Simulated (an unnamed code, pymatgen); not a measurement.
# Lattice constants of K₂CaC₂O₆: measured and computed

K₂CaC₂O₆ in the trigonal space group R3̄m, with a = 5.382 Å and c = 18.156 Å, as measured (doi:10.1107/S0108270184007721). The cell and the atoms were relaxed at zero pressure with four functionals in the unnamed code.

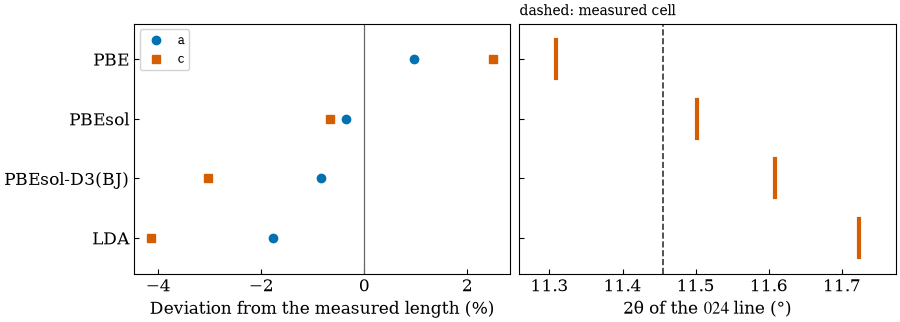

PBEsol comes closest to the measured volume (−1.4 %); LDA gives the smallest cell (−7.5 %) and PBE the largest (+4.5 %). LDA, PBEsol and PBE follow in their usual order: LDA binds most strongly, PBE least. The dispersion correction in PBEsol-D3(BJ) makes the cell's volume 3.4 % smaller than with PBEsol alone, most of all along c. In a powder pattern that matters: with X-rays of 0.4138 Å the (024) line stands at 11.46° for the measured cell and between 11.31° and 11.72° for the computed ones. The computed cells leave out thermal expansion and zero-point motion, which usually make a real cell slightly larger; the temperature of the measurement isn't recorded.

| functional | a (Å) | c (Å) | volume (%) |
| --- | --- | --- | --- |
| measured | 5.382 | 18.156 |  |
| LDA | 5.286 | 17.405 | −7.5 |
| PBEsol-D3(BJ) | 5.337 | 17.603 | −4.7 |
| PBEsol | 5.363 | 18.036 | −1.4 |
| PBE | 5.435 | 18.611 | +4.5 |

Wall times of the underlying runs (K2CaC2O6), all on 4 threads of Arm Neoverse V1, shared host:

| program | run | level | atoms | k-mesh | cutoff | wall time |
| --- | --- | --- | --- | --- | --- | --- |
| pymatgen | X-ray powder pattern | – | – | – | – | 2.1 s |
| unnamed code | cell relaxation | PBEsol | 11 | 6×6×6 | 420 eV | 29 s |
| unnamed code | cell relaxation | PBEsol-D3(BJ) | 11 | 6×6×6 | 420 eV | 38 s |
| unnamed code | cell relaxation | LDA | 11 | 6×6×6 | 420 eV | 38 s |
| unnamed code | cell relaxation | PBE | 11 | 6×6×6 | 420 eV | 42 s |
